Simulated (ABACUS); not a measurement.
**Band-structure run, with input and output: WS2**

System: WS2 (P-6m2, 3 atoms in the cell).
Method: Kohn-Sham DFT of a periodic cell, PBE, GBRV ultrasoft 1.5 PBE, no spin polarisation (ABACUS 3.10.1).

The structure derives from a Materials Project entry. It belongs to a series of runs on one base structure; here: bands on the converged density.

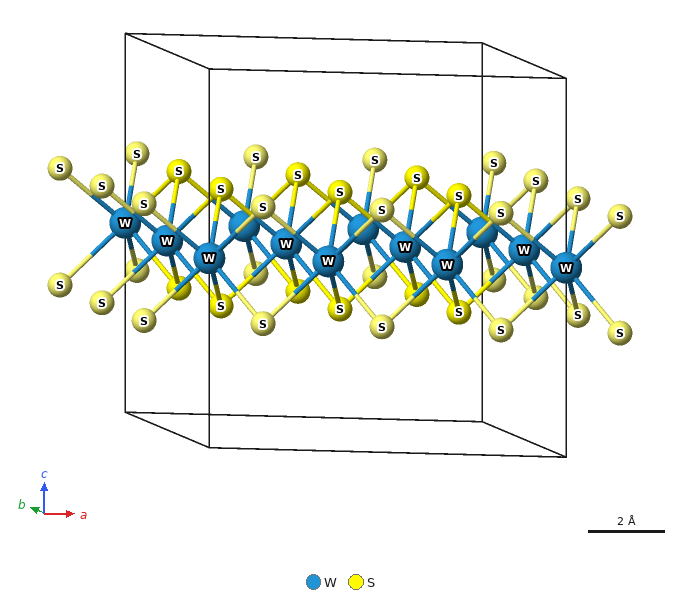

Fig. 1: The input geometry (ball-and-stick view of the 3 × 2 repeat of the cell, with the vacuum cut short, seen slightly off an axis; neighbours outside the cell are drawn fainter).

Input file:
```
INPUT_PARAMETERS
suffix              WS2
calculation         nscf
basis_type          pw
pseudo_dir          ./
symmetry            -1
dft_functional      pbe
ecutwfc             40.0
pseudo_rcut         10
nspin               1
nbands              23
ks_solver           dav
smearing_method     fd
smearing_sigma      0.00367493
scf_thr             1e-08
scf_nmax            100
mixing_type         broyden
mixing_beta         0.7
ecutrho             320.0
init_chg            file
pw_diag_thr         1e-07
out_band            1
kpar                4
```

File STRU:
```
ATOMIC_SPECIES
W 183.8400 w_pbe_v1.2.uspp.F.UPF
S 32.0600 s_pbe_v1.4.uspp.F.UPF

LATTICE_CONSTANT
1.8897261246

LATTICE_VECTORS
3.1835163552 0.0000000000 0.0000000000
-1.5917581776 2.7570060369 0.0000000000
0.0000000000 0.0000000000 16.9505778900

ATOMIC_POSITIONS
Direct

W
0.0
1
0.0000000000 0.0000000000 0.0000000000 1 1 1

S
0.0
2
0.3333333333 0.6666666667 0.0920005100 1 1 1
0.3333333333 0.6666666667 0.9079994900 1 1 1
```

File KPT:
```
K_POINTS
12
Line
0.00000000 0.00000000 0.00000000 10 // G
0.50000000 0.00000000 0.00000000 10 // M
0.33333333 0.33333333 0.00000000 10 // K
0.00000000 0.00000000 0.00000000 10 // G
0.00000000 0.00000000 0.50000000 10 // A
0.50000000 0.00000000 0.50000000 10 // L
0.33333333 0.33333333 0.50000000 10 // H
0.00000000 0.00000000 0.50000000 1 // A
0.50000000 0.00000000 0.50000000 10 // L
0.50000000 0.00000000 0.00000000 1 // M
0.33333333 0.33333333 0.00000000 10 // K
0.33333333 0.33333333 0.50000000 1 // H
```

Hardware: 4 threads of Intel Xeon @ 2.90GHz (Ice Lake), 16 GiB of memory available, shared host.

Launched with:
```bash
OMP_NUM_THREADS=1 mpirun -np 4 abacus > log
```

Log:
```
ABACUS v3.10.1

               Atomic-orbital Based Ab-initio Computation at UStc

 ------------------------------------------------------------------------------------

 READING GENERAL INFORMATION
                           global_out_dir = OUT.WS2/
                           global_in_card = INPUT
                               pseudo_dir = ./
                              orbital_dir =
                                    DSIZE = 4
                                    GSIZE = 1

 READING UNITCELL INFORMATION
                                    ntype = 2
                  lattice constant (Bohr) = 1.88973
              lattice constant (Angstrom) = 1

 READING ATOM TYPE 1
                               atom label = W
                      L=0, number of zeta = 1
                      L=1, number of zeta = 1
                      L=2, number of zeta = 1
             number of atom for this type = 1

 READING ATOM TYPE 2
                               atom label = S
                      L=0, number of zeta = 1
                      L=1, number of zeta = 1
                      L=2, number of zeta = 1
             number of atom for this type = 2

                        TOTAL ATOM NUMBER = 3
DIRECT COORDINATES
    atom                   x                   y                   z     mag                  vx                  vy                  vz
taud_W1            0.0000000000        0.0000000000        0.0000000000  0.0000        0.0000000000        0.0000000000        0.0000000000
taud_S1            0.3333333333        0.6666666667        0.0920005100  0.0000        0.0000000000        0.0000000000        0.0000000000
taud_S2            0.3333333333        0.6666666667        0.9079994900  0.0000        0.0000000000        0.0000000000        0.0000000000

                          Volume (Bohr^3) = 1003.98
                             Volume (A^3) = 148.775

 Lattice vectors: (Cartesian coordinate: in unit of a_0)
             +3.18352                  +0                  +0
             -1.59176            +2.75701                  +0
                   +0                  +0            +16.9506
 Reciprocal vectors: (Cartesian coordinate: in unit of 2 pi/a_0)
            +0.314118           +0.181356                  -0
                   -0           +0.362712                  -0
                   +0                  -0           +0.058995
 The esolver type has been set to : ksdft_pw

                PAO radial cut off (Bohr) = 10

 Read in pseudopotential file is w_pbe_v1.2.uspp.F.UPF
                     pseudopotential type = US
          exchange-correlation functional = PBE
                 nonlocal core correction = 1
                        valence electrons = 14
                                     lmax = 3
                           number of zeta = 5
                     number of projectors = 8
                           L of projector = 0
                           L of projector = 0
                           L of projector = 0
                           L of projector = 1
                           L of projector = 1
                           L of projector = 2
                           L of projector = 2
                           L of projector = 3
                PAO radial cut off (Bohr) = 10

 Read in pseudopotential file is s_pbe_v1.4.uspp.F.UPF
                     pseudopotential type = US
          exchange-correlation functional = PBE
                 nonlocal core correction = 1
                        valence electrons = 6
                                     lmax = 2
                           number of zeta = 2
                     number of projectors = 6
                           L of projector = 0
                           L of projector = 0
                           L of projector = 1
                           L of projector = 1
                           L of projector = 2
                           L of projector = 2
     initial pseudo atomic orbital number = 21

 SETUP THE ELECTRONS NUMBER
             electron number of element W = 14
       total electron number of element W = 14
             electron number of element S = 6
       total electron number of element S = 12
            AUTOSET number of electrons:  = 26
                           occupied bands = 13
                                   NBANDS = 23
                                   NLOCAL = 27

%%%%%%%%%%%%%%%%%%%%%%%%%%%%%%%%%%%%%%%%%%%%%%%%%%%%%%%%%%%%%%%%%%%%%%%%%%%%%%%%%%%%%%%%%%%%%%%%%%%%%%%%%%
 Warning: the number of valence electrons in pseudopotential > 6 for W: [Xe] 4f14 5d4 6s2
 Pseudopotentials with additional electrons can yield (more) accurate outcomes, but may be less efficient.
 If you're confident that your chosen pseudopotential is appropriate, you can safely ignore this warning.
%%%%%%%%%%%%%%%%%%%%%%%%%%%%%%%%%%%%%%%%%%%%%%%%%%%%%%%%%%%%%%%%%%%%%%%%%%%%%%%%%%%%%%%%%%%%%%%%%%%%%%%%%%

 SETUP THE PLANE WAVE BASIS
 energy cutoff for charge/potential (unit:Ry) = 160
            fft grid for charge/potential = [ 25, 25, 135 ]
                        fft grid division = [ 1, 1, 1 ]
        big fft grid for charge/potential = [ 36, 36, 192 ]
                                     nbxx = 248832
                                     nrxx = 84375

 SETUP PLANE WAVES FOR CHARGE/POTENTIAL
                    number of plane waves = 34233
                         number of sticks = 397

 PARALLEL PW FOR CHARGE/POTENTIAL
     PROC   COLUMNS(POT)             PW
        1            397          34233
 --------------- sum -------------------
        1            397          34233
                            number of |g| = 1818
                                  max |g| = 14.4709
                                  min |g| = 0

 energy cutoff for dense charge/potential (unit:Ry) = 320
      fft grid for dense charge/potential = [ 36, 36, 192 ]
                                     nrxx = 248832

 SETUP PLANE WAVES FOR dense CHARGE/POTENTIAL
                    number of plane waves = 97107
                         number of sticks = 805

 PARALLEL PW FOR dense CHARGE/POTENTIAL
     PROC   COLUMNS(POT)             PW
        1            805          97107
 --------------- sum -------------------
        1            805          97107
                            number of |g| = 4613
                                  max |g| = 28.9404
                                  min |g| = 0

----------- Double Check Mixing Parameters Begin ------------
mixing_type: broyden
mixing_beta: 0.7
mixing_gg0: 1
mixing_gg0_min: 0.1
mixing_ndim: 8
----------- Double Check Mixing Parameters End ------------

 SETUP K-POINTS
                                    nspin = 1
                                   nkstot = 93
K-POINTS DIRECT COORDINATES
 KPOINTS    DIRECT_X    DIRECT_Y    DIRECT_Z  WEIGHT
       1  0.00000000  0.00000000  0.00000000  1.0000
       2  0.05000000  0.00000000  0.00000000  1.0000
       3  0.10000000  0.00000000  0.00000000  1.0000
       4  0.15000000  0.00000000  0.00000000  1.0000
       5  0.20000000  0.00000000  0.00000000  1.0000
       6  0.25000000  0.00000000  0.00000000  1.0000
       7  0.30000000  0.00000000  0.00000000  1.0000
       8  0.35000000  0.00000000  0.00000000  1.0000
       9  0.40000000  0.00000000  0.00000000  1.0000
      10  0.45000000  0.00000000  0.00000000  1.0000
      11  0.50000000  0.00000000  0.00000000  1.0000
      12  0.48333333  0.03333333  0.00000000  1.0000
      13  0.46666667  0.06666667  0.00000000  1.0000
      14  0.45000000  0.10000000  0.00000000  1.0000
      15  0.43333333  0.13333333  0.00000000  1.0000
      16  0.41666666  0.16666666  0.00000000  1.0000
      17  0.40000000  0.20000000  0.00000000  1.0000
      18  0.38333333  0.23333333  0.00000000  1.0000
      19  0.36666666  0.26666666  0.00000000  1.0000
      20  0.35000000  0.30000000  0.00000000  1.0000
      21  0.33333333  0.33333333  0.00000000  1.0000
      22  0.30000000  0.30000000  0.00000000  1.0000
      23  0.26666666  0.26666666  0.00000000  1.0000
      24  0.23333333  0.23333333  0.00000000  1.0000
      25  0.20000000  0.20000000  0.00000000  1.0000
      26  0.16666666  0.16666666  0.00000000  1.0000
      27  0.13333333  0.13333333  0.00000000  1.0000
      28  0.10000000  0.10000000  0.00000000  1.0000
      29  0.06666667  0.06666667  0.00000000  1.0000
      30  0.03333333  0.03333333  0.00000000  1.0000
[... 63 further k points ...]

           k-point number in this process = 24
       minimum distributed K point number = 23

[... K-POINTS CARTESIAN COORDINATES: 24 rows ...]

[... K-POINTS DIRECT COORDINATES: 24 rows ...]

 SETUP PLANE WAVES FOR WAVE FUNCTIONS
     energy cutoff for wavefunc (unit:Ry) = 40
              fft grid for wave functions = [ 25, 25, 135 ]
                    number of plane waves = 5903
                         number of sticks = 121

 PARALLEL PW FOR WAVE FUNCTIONS
     PROC   COLUMNS(POT)             PW
        1            121           5903
 --------------- sum -------------------
        1            121           5903

 SETUP NONLOCAL PSEUDOPOTENTIALS IN PLANE WAVE BASIS
 W non-local projectors:
 projector 1 L=0
 projector 2 L=0
 projector 3 L=0
 projector 4 L=1
 projector 5 L=1
 projector 6 L=2
 projector 7 L=2
 projector 8 L=3
 S non-local projectors:
 projector 1 L=0
 projector 2 L=0
 projector 3 L=1
 projector 4 L=1
 projector 5 L=2
 projector 6 L=2
      TOTAL NUMBER OF NONLOCAL PROJECTORS = 62

 Init Non-Local PseudoPotential table :
 Init Non-Local-Pseudopotential done.

                                     npwx = 4336

 Make real space PAO into reciprocal space.
       max mesh points in Pseudopotential = 745
     dq(describe PAO in reciprocal space) = 0.01
                                    max q = 763

 number of pseudo atomic orbitals for W is 5
WARNING: norm of atomic wavefunction # 3 of atomic type W is 0.999989, renormalized
WARNING: norm of atomic wavefunction # 4 of atomic type W is 0.999937, renormalized
WARNING: norm of atomic wavefunction # 5 of atomic type W is 0.99307, renormalized

 number of pseudo atomic orbitals for S is 2
WARNING: norm of atomic wavefunction # 2 of atomic type S is 0.999995, renormalized

 -------------------------------------------
 NONSELF-CONSISTENT
 -------------------------------------------
                                 init_chg = file
 try to read charge from file
 Read in the charge density: OUT.WS2//WS2-CHARGE-DENSITY.restart

 PW ALGORITHM --------------- ION=   1  ELEC=   1--------------------------------

 k(1/93) Iter steps (avg)=14 threshold=1e-07

 k(2/93) Iter steps (avg)=14 threshold=1e-07

 k(3/93) Iter steps (avg)=15 threshold=1e-07

 k(4/93) Iter steps (avg)=15 threshold=1e-07

 k(5/93) Iter steps (avg)=17 threshold=1e-07
 k(6/93) Iter steps (avg)=17 threshold=1e-07
 k(7/93) Iter steps (avg)=28 threshold=1e-07
 k(8/93) Iter steps (avg)=14 threshold=1e-07

 k(9/93) Iter steps (avg)=20 threshold=1e-07
 k(10/93) Iter steps (avg)=25 threshold=1e-07

 k(11/93) Iter steps (avg)=23 threshold=1e-07
 k(12/93) Iter steps (avg)=22 threshold=1e-07
 k(13/93) Iter steps (avg)=23 threshold=1e-07
 k(14/93) Iter steps (avg)=17 threshold=1e-07
 k(15/93) Iter steps (avg)=18 threshold=1e-07
 k(16/93) Iter steps (avg)=18 threshold=1e-07
 k(17/93) Iter steps (avg)=21 threshold=1e-07

 k(18/93) Iter steps (avg)=61 threshold=1e-07

 k(19/93) Iter steps (avg)=45 threshold=1e-07

 k(20/93) Iter steps (avg)=32 threshold=1e-07
 k(21/93) Iter steps (avg)=40 threshold=1e-07
 k(22/93) Iter steps (avg)=29 threshold=1e-07
 k(23/93) Iter steps (avg)=21 threshold=1e-07
 k(24/93) Iter steps (avg)=21 threshold=1e-07
[... levels at 24 k points of this process ...]

 Density error is 0.00000000000
                          Error Threshold = 1.00000000000e-07
----------------------------------------------------------
     Energy           Rydberg                 eV
----------------------------------------------------------
 E_KohnSham     -207.4686941406      -2822.7563969314
 E_KS(sigma->0) -207.4686941401      -2822.7563969244
 E_Harris       -207.4686941406      -2822.7563969314
 E_band         -34.2599237418       -466.1301759334
 E_one_elec     -863.0739337432      -11742.7232941815
 E_Hartree      432.0942218008       5878.9434893671
 E_xc           -58.2011208288       -791.8668732585
 E_Ewald        281.7121386316       3832.8902811554
 E_entropy(-TS) -0.0000000010        -0.0000000139
 E_descf        0.0000000000         0.0000000000
 E_exx          0.0000000000         0.0000000000
 E_Fermi        0.0891803928         1.2133614922
----------------------------------------------------------

 charge density convergence is achieved
 final etot is -2822.7563969 eV
 EFERMI = 1.2133614922 eV

 STATE ENERGY(eV) AND OCCUPATIONS    NSPIN == 1
 1/24 kpoint (Cartesian) = 0.0000 0.0000 0.0000 (4205 pws)
       1       -73.7324      0.0215054
       2       -37.9712      0.0215054
       3       -37.8211      0.0215054
       4       -37.8211      0.0215054
       5       -14.4896      0.0215054
       6       -12.8137      0.0215054
       7       -6.05119      0.0215054
       8       -2.60503      0.0215054
       9       -2.60503      0.0215054
      10       -1.77457      0.0215054
      11       -1.35773      0.0215054
      12       -1.35773      0.0215054
      13       0.301394      0.0215054
      14        3.19222    1.39429e-19
      15        3.19222    1.39429e-19
      16        3.37367    3.70140e-21
      17        3.37367    3.70139e-21
      18        5.20241    4.83169e-37
      19        5.73129    1.23115e-41
      20        5.73622    1.11556e-41
      21        6.78249    9.11368e-51
      22        8.32983    3.30871e-64
      23        8.94741    1.43025e-69

 2/24 kpoint (Cartesian) = 0.015706 0.0090678 0.0000 (4225 pws)
       1       -73.7320      0.0215054
       2       -37.9699      0.0215054
       3       -37.8296      0.0215054
       4       -37.8232      0.0215054
       5       -14.4481      0.0215054
       6       -12.7989      0.0215054
       7       -6.00156      0.0215054
       8       -2.71641      0.0215054
       9       -2.56410      0.0215054
      10       -1.97572      0.0215054
      11       -1.42531      0.0215054
      12       -1.22585      0.0215054
      13       0.281154      0.0215054
      14        3.14751    3.41025e-19
      15        3.26030    3.57289e-20
      16        3.27349    2.74492e-20
      17        3.33444    8.11092e-21
      18        5.31062    5.54936e-38
      19        5.78103    4.55292e-42
      20        5.87847    6.48546e-43
      21        6.85041    2.34274e-51
      22        8.37429    1.35990e-64
      23        9.13000    3.71068e-71

 3/24 kpoint (Cartesian) = 0.031412 0.018136 0.0000 (4251 pws)
       1       -73.7308      0.0215054
       2       -37.9656      0.0215054
       3       -37.8542      0.0215054
       4       -37.8290      0.0215054
       5       -14.3257      0.0215054
       6       -12.7553      0.0215054
       7       -5.85741      0.0215054
       8       -3.01766      0.0215054
       9       -2.44477      0.0215054
      10       -2.33321      0.0215054
      11       -1.60817      0.0215054
      12       -1.08626      0.0215054
      13       0.205947      0.0215054
      14        3.00692    5.67367e-18
      15        3.07394    1.48499e-18
      16        3.22956    6.60849e-20
      17        3.49358    3.36384e-22
      18        5.53489    6.25529e-40
      19        5.92776    2.42008e-43
      20        6.29866    1.45263e-46
      21        7.06718    3.06812e-53
      22        8.50451    1.00558e-65
      23        9.60084    3.01860e-75

 4/24 kpoint (Cartesian) = 0.047118 0.027203 0.0000 (4273 pws)
       1       -73.7290      0.0215054
       2       -37.9589      0.0215054
       3       -37.8920      0.0215054
       4       -37.8380      0.0215054
       5       -14.1293      0.0215054
       6       -12.6853      0.0215054
       7       -5.63544      0.0215054
       8       -3.43313      0.0215054
       9       -2.73035      0.0215054
      10       -2.25739      0.0215054
      11       -1.86238      0.0215054
      12       -1.06734      0.0215054
      13      0.0423003      0.0215054
      14        2.76408    7.29764e-16
      15        3.08141    1.27913e-18
      16        3.09146    1.04605e-18
      17        3.79677    7.82305e-25
      18        5.80710    2.70270e-42
      19        6.16558    2.08026e-45
      20        6.80767    5.50794e-51
      21        7.50667    4.67240e-57
      22        8.70679    1.75955e-67
      23        9.55697    7.25895e-75

 5/24 kpoint (Cartesian) = 0.062824 0.036271 0.0000 (4291 pws)
       1       -73.7267      0.0215054
       2       -37.9506      0.0215054
       3       -37.9391      0.0215054
       4       -37.8490      0.0215054
       5       -13.8705      0.0215054
       6       -12.5936      0.0215054
       7       -5.37689      0.0215054
       8       -3.87480      0.0215054
       9       -3.14406      0.0215054
      10       -2.14389      0.0215054
      11       -2.01998      0.0215054
      12       -1.16533      0.0215054
      13      -0.223891      0.0215054
      14        2.63919    8.87116e-15
      15        2.95932    1.47000e-17
      16        3.22385    7.40763e-20
      17        4.12312    1.14475e-27
      18        6.13559    3.78943e-45
      19        6.48513    3.48772e-48
      20        7.19499    2.38102e-54
      21        8.09059    3.95967e-62
      22        8.93039    2.01025e-69
      23        9.36921    3.10284e-73

 6/24 kpoint (Cartesian) = 0.078530 0.045339 0.0000 (4254 pws)
       1       -73.7241      0.0215054
       2       -37.9901      0.0215054
       3       -37.9406      0.0215054
       4       -37.8609      0.0215054
       5       -13.5656      0.0215054
       6       -12.4867      0.0215054
       7       -5.19525      0.0215054
       8       -4.21663      0.0215054
       9       -3.55958      0.0215054
      10       -2.41925      0.0215054
      11       -1.75811      0.0215054
      12       -1.32542      0.0215054
      13      -0.540031      0.0215054
      14        2.66004    5.84594e-15
      15        2.86923    8.91003e-17
      16        3.47619    4.76289e-22
      17        4.42532    2.71555e-30
      18        6.51424    1.94842e-48
      19        6.86862    1.62781e-51
      20        7.47865    8.18386e-57
      21        8.28774    7.67785e-64
      22        8.96767    9.53718e-70
      23        9.57618    4.94305e-75

[... levels at 18 further k points ...]

 --------------------------------------------
 !FINAL_ETOT_IS -2822.756396931398 eV
 --------------------------------------------

 Output bands in file: OUT.WS2/BANDS_1.dat
```

Results in brief:

```json
{"quantity": "outcome", "value": "converged"}
{"quantity": "space group (tolerance 0.01 Å)", "value": "P-6m2 (187)"}
{"quantity": "electrons treated", "value": "26"}
{"quantity": "Fermi energy of the self-consistent step", "value": "1.291 eV"}
{"quantity": "gap on the band path", "value": "1.79 eV"}
{"quantity": "wall time", "value": "70 s (CPU time 4.6 min)"}
{"quantity": "peak memory", "value": "3 GiB"}
```

Remarks:

Spin–orbit coupling is left out, which matters for W.
